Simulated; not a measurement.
## The substitutional impurity Rb_Al in AlN (F-43m) at charge +1

Wanted: the geometry of Rb_Al at charge +1 in AlN (F-43m), and the states that it brings. We take a cell of 54 host atoms with 1 Al taken out and 1 Rb put in.

Main program and level: unnamed code; plane-wave PAW DFT, r2SCAN; relaxation and single points of a defect supercell at fixed charge in a uniform background.

## 1. Set-up

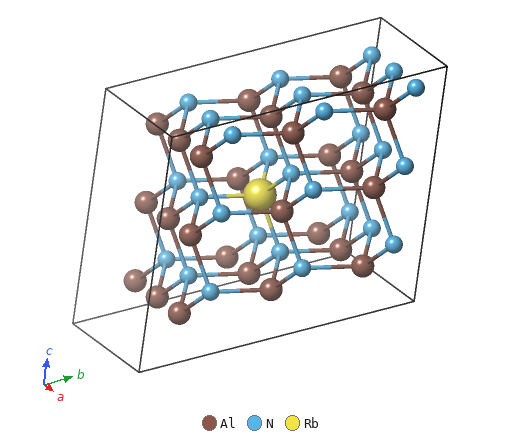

Start, viewed slightly off an axis; aluminium brown, nitrogen blue, rubidium yellow.

The cell holds 54 atoms: 26 Al, 27 N and 1 Rb. Its edges and angles: a = 9.269 Å, b = 9.269 Å, c = 9.269 Å, α = 60.0°, β = 60.0°, γ = 60.0°. It derives from AlN (space group F-43m). Nearest the centre at fractional (0.333, 0.667, 0.667): Rb35 at 0.00 Å, N34 at 1.89 Å, N30 at 1.89 Å, N18 at 1.89 Å, N36 at 1.89 Å, Al23 at 3.09 Å, Al31 at 3.09 Å, Al5 at 3.09 Å. The cell carries charge +1.

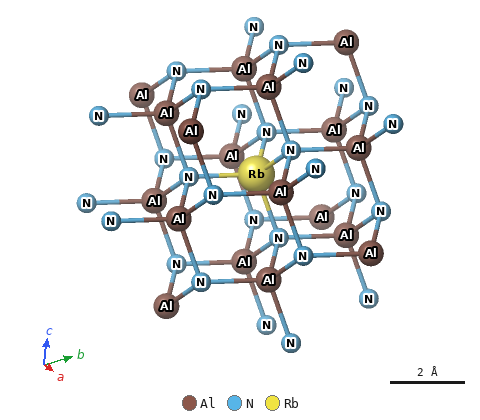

The atoms within 5 Å of the centre.

As a file:

```xyz
54
Lattice="0.0000 6.5542 6.5542 6.5542 0.0000 6.5542 6.5542 6.5542 0.0000" Properties=species:S:1:pos:R:3 pbc="T T T"
Al    0.0000    0.0000    0.0000
N     1.0924    1.0924    1.0924
Al    2.1847    2.1847    0.0000
N     3.2771    3.2771    1.0924
Al    4.3695    4.3695    0.0000
N     5.4618    5.4618    1.0924
Al    2.1847    0.0000    2.1847
N     3.2771    1.0924    3.2771
Al    4.3695    2.1847    2.1847
N     5.4618    3.2771    3.2771
Al    6.5542    4.3695    2.1847
N     7.6466    5.4618    3.2771
Al    4.3695    0.0000    4.3695
N     5.4618    1.0924    5.4618
Al    6.5542    2.1847    4.3695
N     7.6466    3.2771    5.4618
Al    8.7389    4.3695    4.3695
N     9.8313    5.4618    5.4618
Al    0.0000    2.1847    2.1847
N     1.0924    3.2771    3.2771
Al    2.1847    4.3695    2.1847
N     3.2771    5.4618    3.2771
Al    4.3695    6.5542    2.1847
N     5.4618    7.6466    3.2771
Al    2.1847    2.1847    4.3695
N     3.2771    3.2771    5.4618
Al    4.3695    4.3695    4.3695
N     5.4618    5.4618    5.4618
Al    6.5542    6.5542    4.3695
N     7.6466    7.6466    5.4618
Al    4.3695    2.1847    6.5542
N     5.4618    3.2771    7.6466
Al    6.5542    4.3695    6.5542
N     7.6466    5.4618    7.6466
Rb    8.7389    6.5542    6.5542
N     9.8313    7.6466    7.6466
Al    0.0000    4.3695    4.3695
N     1.0924    5.4618    5.4618
Al    2.1847    6.5542    4.3695
N     3.2771    7.6466    5.4618
Al    4.3695    8.7389    4.3695
N     5.4618    9.8313    5.4618
Al    2.1847    4.3695    6.5542
N     3.2771    5.4618    7.6466
Al    4.3695    6.5542    6.5542
N     5.4618    7.6466    7.6466
Al    6.5542    8.7389    6.5542
N     7.6466    9.8313    7.6466
Al    4.3695    4.3695    8.7389
N     5.4618    5.4618    9.8313
Al    6.5542    6.5542    8.7389
N     7.6466    7.6466    9.8313
Al    8.7389    8.7389    8.7389
N     9.8313    9.8313    9.8313
```

The host's dielectric constants go in as inputs: 4.64 for the electrons alone, 8.51 with the ions, computed on the host (DFPT, PBEsol, on the r2SCAN cell), and a cell off the functional's own equilibrium shifts the ionic part.

The cell's shortest repeat is 9.3 Å.

Spin is on, and the cell's moment is fixed at 1 μB.

## 2. Relaxation, r2SCAN

Random displacements of about 0.05 Å break the site symmetry at the start, so that the relaxation can reach a distorted minimum if there is one. Forces are taken at one point at (¼, ¼, ¼). The cell holds 1 electron fewer than the neutral one, with a uniform background that keeps it neutral on the whole. The electron count is odd, so at least one spin is unpaired; this run locks the moment at 1 μB.

File qp1_M1.relax/input.yaml:

```yaml
crystal:
  lattice:
    - [0.0, 6.55418986, 6.55418986]
    - [6.55418986, 0.0, 6.55418986]
    - [6.55418986, 6.55418986, 0.0]
  atoms:
    - { symbol: Al, position: [0.0, 0.0, 0.0] }
    - { symbol: "N", position: [0.08333333, 0.08333333, 0.08333333] }
    - { symbol: Al, position: [0.0, 0.0, 0.33333333] }
    - { symbol: "N", position: [0.08333333, 0.08333333, 0.41666667] }
    - { symbol: Al, position: [0.0, 0.0, 0.66666667] }
    - { symbol: "N", position: [0.08333333, 0.08333333, 0.75] }
    - { symbol: Al, position: [0.0, 0.33333333, 0.0] }
    - { symbol: "N", position: [0.08333333, 0.41666667, 0.08333333] }
    - { symbol: Al, position: [0.0, 0.33333333, 0.33333333] }
    - { symbol: "N", position: [0.08333333, 0.41666667, 0.41666667] }
    - { symbol: Al, position: [0.0, 0.33333333, 0.66666667] }
    - { symbol: "N", position: [0.08333333, 0.41666667, 0.75] }
    - { symbol: Al, position: [0.0, 0.66666667, 0.0] }
    - { symbol: "N", position: [0.08333333, 0.75, 0.08333333] }
    - { symbol: Al, position: [0.0, 0.66666667, 0.33333333] }
    - { symbol: "N", position: [0.08333333, 0.75, 0.41666667] }
    - { symbol: Al, position: [0.0, 0.66666667, 0.66666667] }
    - { symbol: "N", position: [0.08333333, 0.75, 0.75] }
    - { symbol: Al, position: [0.33333333, 0.0, 0.0] }
    - { symbol: "N", position: [0.41666667, 0.08333333, 0.08333333] }
    - { symbol: Al, position: [0.33333333, 0.0, 0.33333333] }
    - { symbol: "N", position: [0.41666667, 0.08333333, 0.41666667] }
    - { symbol: Al, position: [0.33333333, 0.0, 0.66666667] }
    - { symbol: "N", position: [0.41666667, 0.08333333, 0.75] }
    - { symbol: Al, position: [0.33333333, 0.33333333, 0.0] }
    - { symbol: "N", position: [0.41666667, 0.41666667, 0.08333333] }
    - { symbol: Al, position: [0.33333333, 0.33333333, 0.33333333] }
    - { symbol: "N", position: [0.41666667, 0.41666667, 0.41666667] }
    - { symbol: Al, position: [0.33333333, 0.33333333, 0.66666667] }
    - { symbol: "N", position: [0.41666667, 0.41666667, 0.75] }
    - { symbol: Al, position: [0.33333333, 0.66666667, 0.0] }
    - { symbol: "N", position: [0.41666667, 0.75, 0.08333333] }
    - { symbol: Al, position: [0.33333333, 0.66666667, 0.33333333] }
    - { symbol: "N", position: [0.41666667, 0.75, 0.41666667] }
    - { symbol: Rb, position: [0.33333333, 0.66666667, 0.66666667] }
    - { symbol: "N", position: [0.41666667, 0.75, 0.75] }
    - { symbol: Al, position: [0.66666667, 0.0, 0.0] }
    - { symbol: "N", position: [0.75, 0.08333333, 0.08333333] }
    - { symbol: Al, position: [0.66666667, 0.0, 0.33333333] }
    - { symbol: "N", position: [0.75, 0.08333333, 0.41666667] }
    - { symbol: Al, position: [0.66666667, 0.0, 0.66666667] }
    - { symbol: "N", position: [0.75, 0.08333333, 0.75] }
    - { symbol: Al, position: [0.66666667, 0.33333333, 0.0] }
    - { symbol: "N", position: [0.75, 0.41666667, 0.08333333] }
    - { symbol: Al, position: [0.66666667, 0.33333333, 0.33333333] }
    - { symbol: "N", position: [0.75, 0.41666667, 0.41666667] }
    - { symbol: Al, position: [0.66666667, 0.33333333, 0.66666667] }
    - { symbol: "N", position: [0.75, 0.41666667, 0.75] }
    - { symbol: Al, position: [0.66666667, 0.66666667, 0.0] }
    - { symbol: "N", position: [0.75, 0.75, 0.08333333] }
    - { symbol: Al, position: [0.66666667, 0.66666667, 0.33333333] }
    - { symbol: "N", position: [0.75, 0.75, 0.41666667] }
    - { symbol: Al, position: [0.66666667, 0.66666667, 0.66666667] }
    - { symbol: "N", position: [0.75, 0.75, 0.75] }
  host:
    repeats: [3, 3, 3]
    atoms:
      - { symbol: Al, position: [0.0, 0.0, 0.0] }
      - { symbol: "N", position: [0.25, 0.25, 0.25] }
total_charge: 1
basis:
  ecutwfc: 500
  xc_grid: 2
hamiltonian:
  xc: r2scan
  pseudopotentials: { kind: paw, paw: { folder: soft_1 } }
kpoints:
  mp_grid: { grid: [1, 1, 1], shift: [0.25, 0.25, 0.25] }
magnetization:
  spin_polarized: true
  initial_magnetization: 1
  spin_locking: { lock_magnetization: hard }
scf:
  occupations: { method: fixed }
  max_iter: 80
output:
  forces: true
  charged_corrections:
    epsilon: 4.64
    static_epsilon: 8.51
    defect_position: [0.333333, 0.666667, 0.666667]
relax:
  f_tol: 0.02
  max_steps: 80
  random_displacement: { amplitude: 0.05, seed: 6614 }
checkpoint:
  write: "../qp1_M1.relax.run"
  compress: false
  write_wavefunctions: true
  write_every: 100000
```

The run is started by

```
dft run input.yaml --threads 4 --pin off --max-ram 7536MiB --backend cpu --events-out ev --progress --plain --runs-dir out
```

Numbers of over 12 decimals in the logs are rounded to 6 here.

What it wrote:

```text
[... repeated set-up lines and file paths are left out, and long positions are rounded to six places ...]
Warning: This run holds its total moment fixed (magnetization.spin_locking.lock_magnetization: hard) and mixes its density by anderson or broyden (scf.mixing.algorithm, typed or taken by auto). [...]
Engine: dft, aarch64-unknown-linux-gnu
Pseudopotentials: kind: paw
Pseudopotential: Al, paw, valence charge 3, recommended cutoff 500 eV (meta_gga), soft_1/Al.paw
Pseudopotential: N, paw, valence charge 5, recommended cutoff 500 eV (meta_gga), soft_1/N.paw
Pseudopotential: Rb, paw, valence charge 9, recommended cutoff 500 eV (meta_gga), soft_1/Rb.paw
Functional definition: r2SCAN
  parameter k0 = 0.174
  parameter k1 = 0.065
  parameter a1 = 4.9479
  exchange = r2scan_x(k0 = k0, k1 = k1, a1 = a1)
  correlation = r2scan_c
Crystal: 54 atoms, lattice volume = 563.102 Å³
Basis set: ecut = 500 eV, 14331 PW (Γ), exchange–correlation on 144×144×144 points (8 copies of the dense FFT grid, shifted against one another)
Bands: 165, of which v1, the nominal top of the filled ones, is band 111 counted from 1 (110 counted from 0)
Symmetry: 1 space group operations
k-points: 1
Non-local potential: Al, projectors of the file, l = 0: 2, l = 1: 2, l = 2: 1
Non-local potential: N, projectors of the file, l = 0: 2, l = 1: 2, l = 2: 1
Non-local potential: Rb, projectors of the file, l = 0: 3, l = 1: 2, l = 2: 2
PAW form: soft (Blöchl's): semilocal exchange-correlation on the pseudo side does not see the compensation charge
PAW frozen core: Al, regenerated for the run's functional (the file was generated under x = pbe(κ = 0.804, μ = 0.219515), c = pbe(β = 0.066725))
PAW frozen core: N, regenerated for the run's functional (the file was generated under x = pbe(κ = 0.804, μ = 0.219515), c = pbe(β = 0.066725))
PAW frozen core: Rb, regenerated for the run's functional (the file was generated under x = pbe(κ = 0.804, μ = 0.219515), c = pbe(β = 0.066725))
PAW one-centre angular grid: Al, 302 points (default); XC on 160 Gauss nodes
PAW one-centre angular grid: N, 302 points (default); XC on 160 Gauss nodes
PAW one-centre angular grid: Rb, 302 points (default); XC on 160 Gauss nodes
Initial density: superposition of atomic densities (chi_scale 0.1, normalization cell, long waves kept (reshape's long-wave potential 0.11 eV rms))
Starting moments: Σ|m| = 1 μB on 54 of 54 sites
Initial wavefunctions: pseudopotential atomic-orbital guess
Functional: x = r2scan, c = r2scan; τ floored in thin density (d = 2e-4 eV/Å³)
SCF iter   1: F=—  HF=-27823.043350 eV  |F-HF|=—  |Δ(HF+E_count)|=         —  Δρ=6.95e-2 (↑6.95e-2 ↓6.88e-2)  dr2=1.33e2  dr2_τ=3.72e0  dr2_m=2.48e-1  M=1.000 μB ∫|m|=1.010 μB  β_m=1.20  ethr=3.10e-3  ⟨swp⟩=4.0  Hψ=1138  notcnv=0  defer=104
preconditioner: auto → Resta (q_TF=auto, 2.334 Å⁻¹)  ε∞=3.3  [insulator: Δε(μ)=0.083 eV  Ē_g=15.269 eV  n_scr=112 (ndim 8)  ℏωp=23.2 eV  f_vac=0.000  ε∞_Penn≈3.3]
spin=Collinear: Resta preconditioning applied to the charge; magnetization (m = ρ↑ − ρ↓) channel mixes plain (no charge-response kernel on spin).
SCF iter   2: F=—  HF=-27796.884275 eV  |F-HF|=—  |Δ(HF+E_count)|=    2.62e1  Δρ=3.80e-2 (↑3.80e-2 ↓3.62e-2)  dr2=3.87e1  dr2_τ=3.46e-1  dr2_m=1.81e-1  M=1.000 μB ∫|m|=1.840 μB  β_m=1.20  ethr=3.10e-3  ⟨swp⟩=3.0  Hψ=576  notcnv=0  defer=105  κ⁻¹=1.0e0(r=1)
SCF iter   3: F=—  HF=-27792.386043 eV  |F-HF|=—  |Δ(HF+E_count)|=    4.50e0  Δρ=2.00e-2 (↑2.00e-2 ↓1.96e-2)  dr2=6.92e0  dr2_τ=1.85e-1  dr2_m=3.64e-2  M=1.000 μB ∫|m|=2.427 μB  β_m=1.20  ethr=3.10e-3  ⟨swp⟩=3.0  Hψ=524  notcnv=0  defer=102  κ⁻¹=2.5e-1(r=2)
SCF iter   4: F=—  HF=-27792.785742 eV  |F-HF|=—  |Δ(HF+E_count)|=   4.00e-1  Δρ=1.39e-2 (↑1.38e-2 ↓1.39e-2)  dr2=2.35e0  dr2_τ=3.70e-2  dr2_m=7.71e-3  M=1.000 μB ∫|m|=2.647 μB  β_m=1.20  ethr=3.10e-3  ⟨swp⟩=2.5  Hψ=402  notcnv=0  defer=104  κ⁻¹=2.5e-2(r=3)
SCF iter   5: F=—  HF=-27793.060586 eV  |F-HF|=—  |Δ(HF+E_count)|=   2.75e-1  Δρ=7.96e-3 (↑7.96e-3 ↓7.77e-3)  dr2=7.27e-1  dr2_τ=1.19e-2  dr2_m=3.20e-3  M=1.000 μB ∫|m|=2.731 μB  β_m=1.20  ethr=1.06e-3  ⟨swp⟩=2.0  Hψ=236  notcnv=0  defer=105  κ⁻¹=5.7e-3(r=4)
SCF iter   6: F=—  HF=-27793.154176 eV  |F-HF|=—  |Δ(HF+E_count)|=   9.36e-2  Δρ=2.05e-3 (↑1.61e-3 ↓2.05e-3)  dr2=5.81e-2  dr2_τ=1.00e-3  dr2_m=3.56e-3  M=1.000 μB ∫|m|=2.752 μB  β_m=1.20  ethr=3.29e-4  ⟨swp⟩=2.0  Hψ=406  notcnv=0  defer=104  κ⁻¹=6.1e-4(r=5)
SCF iter   7: F=—  HF=-27793.164708 eV  |F-HF|=—  |Δ(HF+E_count)|=   1.05e-2  Δρ=1.17e-3 (↑1.03e-3 ↓1.17e-3)  dr2=1.80e-2  dr2_τ=2.70e-4  dr2_m=1.24e-3  M=1.000 μB ∫|m|=2.745 μB  β_m=1.20  ethr=2.63e-5  ⟨swp⟩=3.0  Hψ=517  notcnv=0  defer=105  κ⁻¹=1.8e-4(r=6)
SCF iter   8: F=—  HF=-27793.171493 eV  |F-HF|=—  |Δ(HF+E_count)|=   6.79e-3  Δρ=7.78e-4 (↑7.78e-4 ↓6.17e-4)  dr2=5.95e-3  dr2_τ=9.52e-5  dr2_m=4.77e-4  M=1.000 μB ∫|m|=2.722 μB  β_m=1.20  ethr=8.16e-6  ⟨swp⟩=3.0  Hψ=461  notcnv=0  defer=105  κ⁻¹=2.1e-5(r=7)
SCF iter   9: F=—  HF=-27793.175213 eV  |F-HF|=—  |Δ(HF+E_count)|=   3.72e-3  Δρ=6.00e-4 (↑3.84e-4 ↓6.00e-4)  dr2=4.28e-3  dr2_τ=6.46e-5  dr2_m=3.60e-4  M=1.000 μB ∫|m|=2.707 μB  β_m=1.20  ethr=2.69e-6  ⟨swp⟩=3.0  Hψ=460  notcnv=0  defer=105  κ⁻¹=1.0e-5(r=8)
[...]
relax step  17: F+E_penalty+E_count = -27800.48657619 eV  Δ(F+E_penalty+E_count) = -7.272e-5 eV  max|allowed force component| = 1.484e-2 eV/Å  Δτ_max = 0.0076 Å  (8 SCF iters, accepted)
NSCF: frozen V_eff on 1 k-points
the band table was solved once a step of the walk had ended and its energy, with any forces and stress, was formed, with the checks that follow a solve (1907 applications of the Hamiltonian). They found nothing against the state; [...]
iter 1 solved again at ethr=3.28e-11 eV; its pass at ethr=3.10e-3 eV (dr2=7.24e-8 eV) is discarded
SCF iter   1: F=—  HF=-27800.486576 eV  |F-HF|=—  |Δ(HF+E_count)|=         —  Δρ=2.29e-6 (↑2.29e-6 ↓2.20e-6)  dr2=7.23e-8  dr2_τ=1.04e-9  dr2_m=8.61e-10  M=1.000 μB ∫|m|=3.010 μB  β_m=1.20  ethr=3.28e-11  ⟨swp⟩=1.0  Hψ=918  notcnv=0
SCF iter   2: F=-27800.486576 eV  HF=-27800.486576 eV  |F-HF|=1.47e-8  |Δ(HF+E_count)|=   1.37e-8  Δρ=1.59e-6 (↑1.59e-6 ↓1.58e-6)  dr2=3.69e-8  dr2_τ=4.32e-10  dr2_m=3.23e-11  M=1.000 μB ∫|m|=3.010 μB  ethr=3.27e-11  ⟨swp⟩=3.0  Hψ=779  notcnv=0
SCF 18 converged in 2 iterations: F = -27800.486576 eV  dr2 = 3.69e-8
NSCF: frozen V_eff on 1 k-points
the band table was solved once a step of the walk had ended and its energy, with any forces and stress, was formed, with the checks that follow a solve (1270 applications of the Hamiltonian). They found nothing against the state; [...]
SCF converged after 2 iterations
Stability not checked: this state was not tested for a lower state beside it, because the mixer in use, unlike msr1, does not test its closes by its own steps (another_mixer; see scf.mixing.algorithm and scf.lower_state_search)
Magnetization: 1.0000 μB (111.0000 up, 110.0000 down)
Absolute magnetization: 3.0131 μB (∫|ρ↑−ρ↓|, with the PAW one-centre terms)
Spin contamination: 0.9833 ħ² per cell (⟨S²⟩ above its minimum at these occupations)
Per-site moments (μB) at R_I (Å): [(5.722546637264179e-5, 0.778506), (0.000320684, 0.778787), (-1.0116266459568836e-5, 0.778787), [... 51 left out ...]
Free energy (F): -27800.486576 eV
Harris-Foulkes:  -27800.486576 eV  (|F-HF|=1.47e-8)
Internal energy: -27800.486576 eV  (E = F + TS)
E sigma→0 (E₀):  -27800.486576 eV
Fermi energy:    8.011237 (↑ 7.801423, ↓ 8.011237) eV
--- Per-component energies (eV) ---
  E_band       = 307.282422
  E_kinetic    = 4428.458388
  E_local      = -6026.532325  (includes V_loc(G=0)·N_el)
  E_nonlocal   = 1362.078886
  E_hartree    = 2179.223714
  E_xc         = -2677.725576
  E_vxc        = -3283.967426  (∫ρ·V_xc dr)
  E_paw        = -18501.568159  (= ΣΔE_a)
  E_vpaw       = -705.728811  (= ΣTr[D̂ρ^β])
  E_aug_tail   = -0.000186  (compensation charges beyond the density's cutoff)
  E_vtau       = 174.526635  (kinetic-family band-sum trace: ∫τ·v_τ [+ j·A + Jᵃ·Aᵃ] dr)
  E_ewald      = -8561.913329
  E_core_change = -2.507988  (= ΣΔE_core)
  E_smearing   = -0.000000  (= −TS)
  E_closure    = -0.000000  (closes the sum)
  E_deformation_potential = 17.613179  (in the stress; not in F)
  Σ components = -27800.486576   (vs F -27800.486576, Δ=0.00e0)
--- Forces (eV/Å), atoms counted from 1 ---
  atom   1  Al    -0.00055597    -0.00646909     0.00237307
  atom   2  N     -0.00030425    -0.00131231     0.00236778
  [... 2 atoms left out ...]
  atom   5  Al     0.00636667    -0.00584458     0.01308695
  [... 7 atoms left out ...]
  atom  13  Al     0.00362039    -0.00281198     0.00034044
  [... 4 atoms left out ...]
  atom  18  N      0.00000437     0.00072361    -0.00963457
  [... 4 atoms left out ...]
  atom  23  Al     0.00006496    -0.01358122     0.00648807
  [... 6 atoms left out ...]
  atom  30  N     -0.00237017     0.00548611    -0.00442023
  atom  31  Al     0.00597304     0.00383625    -0.00162337
  [... 2 atoms left out ...]
  atom  34  N     -0.00396113     0.00203085     0.00430571
  atom  35  Rb     0.00133432    -0.01406312     0.01562355
  atom  36  N      0.00232874     0.00170165     0.00341290
  [... 16 atoms left out ...]
  atom  53  Al    -0.00764622    -0.00159983     0.00686630
  [... 1 atom left out ...]
  max |Σ_I F_I| component: 4.07e-2 eV/Å
--- Charged-cell corrections in eV (Makov–Payne, q = +1.000 e, ε = 8.510) ---
  F (periodic)     = -27800.486576  (uncorrected; the corrections below are reported, never added to it)
  E_corr1          = +0.295917  (monopole, q²α_M/2εL)
  F Makov-Payne    = -27800.190659  (F + E_corr1; no measured alignment; for a localised charge, not one spread in a band: unchecked)
  no potential alignment in this run, which stands beside a crystal: run the host's input off dft write-host-input, and read the two finished runs by dft place-levels (neither reads a slab, a wire or a sheet, whose cell leaves a vacuum)
--- Band table (eV) ---
  k-point 0 ↑: bands = ["-18.8828", "-8.7732", "-8.2893", "-7.9368", [... 157 left out ...] "18.4739", "18.7104", "18.7308", "18.7545"]
  k-point 0 ↓: bands = ["-18.8194", "-8.7254", "-8.2133", "-7.8657", [... 157 left out ...] "18.4937", "18.7172", "18.7513", "18.7770"]
--- Relaxed structure (17 steps of the walk, 13 accepted, 0 SCFs on fresh bases) ---
  F+E_penalty+E_count = -27800.48657619 eV   max|allowed force component| = 1.484e-2 eV/Å
  atoms:
    - { symbol: Al, position: [0.000462, -0.001021, 0.000457] }
    - { symbol: N, position: [0.084580, 0.081943, 0.083781] }
    [... 2 atoms left out ...]
    - { symbol: Al, position: [-0.009202, 0.011632, 0.665700] }
    [... 7 atoms left out ...]
    - { symbol: Al, position: [-0.006757, 0.662747, 0.011676] }
    [... 4 atoms left out ...]
    - { symbol: N, position: [0.017190, 0.771735, 0.773672] }
    [... 4 atoms left out ...]
    - { symbol: Al, position: [0.332368, 0.011365, 0.664907] }
    [... 6 atoms left out ...]
    - { symbol: N, position: [0.433091, 0.373542, 0.763322] }
    - { symbol: Al, position: [0.332966, 0.662459, 0.010538] }
    [... 2 atoms left out ...]
    - { symbol: N, position: [0.441832, 0.769842, 0.350095] }
    - { symbol: Rb, position: [0.323178, 0.689135, 0.655727] }
    - { symbol: N, position: [0.438195, 0.770134, 0.770687] }
    [... 16 atoms left out ...]
    - { symbol: Al, position: [0.678085, 0.662310, 0.665509] }
    [... 1 atom left out ...]
```

Elapsed: 4.8 min, on 4 threads of Arm Neoverse V2, shared host; peak memory 1.8 GiB.

(Continued in part 2 of 2.)

[Logs are printed without paths, hosts, clocks, repeated set-up lines and the standing remarks that a program may print on its own settings, such as how far it seeks lower states.]

[Hosts, paths, dates, database ids (printed as entryN), source tags and the programs' standing remarks are cut or masked in the printed files.]

[A defect's name tells the site on which it was built; relaxed atoms can leave that site.]

[For some hosts the program warned that the k-mesh of the response run may be too coarse for force constants and the static dielectric constant; such warnings are not shown here.]
